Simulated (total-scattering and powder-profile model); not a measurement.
# Ag₃Sb: the same powder, randomly packed and textured

Ag₃Sb in the orthorhombic space group Pmm2, with a = 2.990 Å, b = 4.820 Å and c = 5.225 Å. The lines were simulated for Cu Kα₁ and Kα₂ radiation, once for crystallites that point in all directions alike and once for a sample with a preferred orientation. Lines that stand closer than their width are drawn as one, and each pattern is scaled to its own strongest.

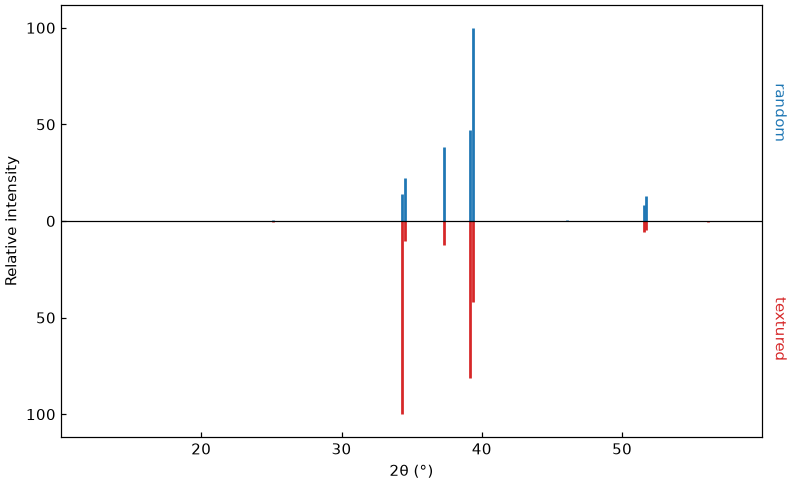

(002) at 34.3° changes most, from 14 % to 100 % of the strongest peak. The texture follows the March–Dollase function with parameter 0.5, under 1: crystallites lie mostly with (001) planes parallel to the sample's surface, as plates do, and reflections of planes near to them gain. All lines stay in place. Only the intensities mislead, for instance when they are used to find atomic positions or phase fractions.
